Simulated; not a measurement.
# Neighbours in LiAsF₆, shell by shell

LiAsF₆ in the trigonal space group R3̄, with a = 4.943 Å and c = 13.080 Å. The picture shows the structure after relaxing cell and atoms with r²SCAN.

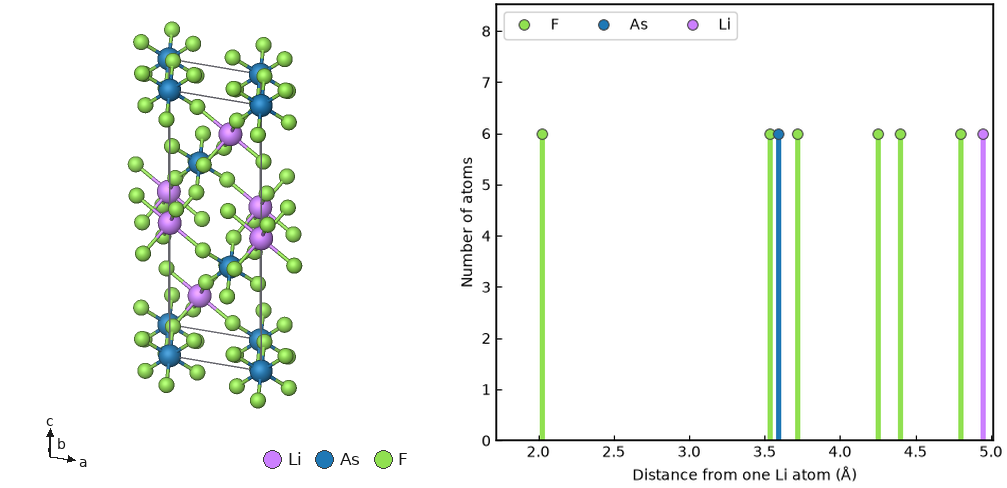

Counting outward from one Li, the atoms come in shells: 6 F at 2.03 Å, 6 F at 3.53 Å, 6 As at 3.59 Å and 6 F at 3.72 Å. These are the distances at which a pair distribution function of the crystal peaks. The nearest other Li atoms lie 4.94 Å away, 2.44 times as far as the first shell.

| distance (Å) | element | atoms |
| --- | --- | --- |
| 2.026 | F | 6 |
| 3.533 | F | 6 |
| 3.591 | As | 6 |
| 3.715 | F | 6 |
| 4.246 | F | 6 |
| 4.399 | F | 6 |
| 4.794 | F | 6 |
| 4.943 | Li | 6 |

Whether LiAsF₆ takes this structure at room conditions isn't tested here.

Run time: 1.8 min on 1 thread of Arm Neoverse V1, shared host (cell relaxation, r2SCAN, LiAsF6, 8 atoms, k-mesh 7×7×7, cutoff 500 eV).
